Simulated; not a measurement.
# How the atoms sit in TiTe₂

TiTe₂ in the trigonal space group P3̄m1; a = 3.698 Å and c = 6.433 Å. Cell and atoms were relaxed with PBEsol.

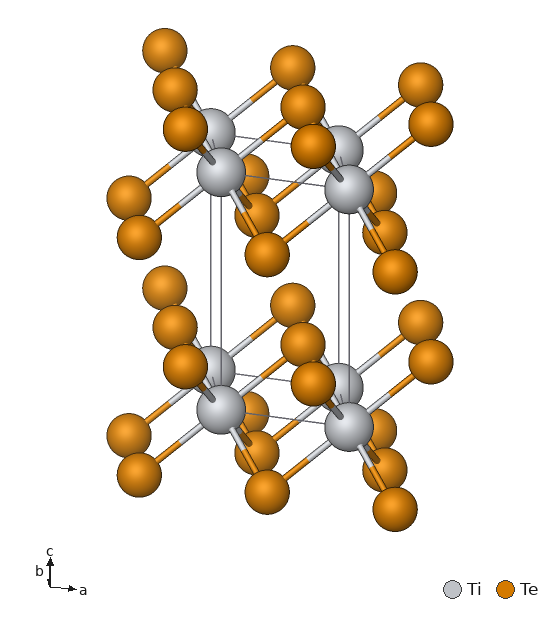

Thin lines mark the conventional cell. Atoms beyond the cell are drawn where they complete the neighbours of those inside.

## Read from the plot

1. By how many Te atoms is Ti surrounded, and in which shape?
2. And seen from Te: to which atoms is it bound?
3. Which formula do these two numbers give?

## Answers

1. Six Te, at the corners of an octahedron, 2.74 Å away.
2. To three Ti.
3. Each Ti has 6 bonds to Te and each Te has 3 to Ti, so there are 6/3 = 2 Te for each Ti: TiTe₂.

The relaxed cell's volume is 5.1 % smaller than the measured one.

Measured cost: 6.7 s on 4 threads of Intel Xeon 6975P-C (Granite Rapids), shared host (cell relaxation, PBEsol, TiTe2, 3 atoms, k-mesh 10×10×5, cutoff 420 eV).
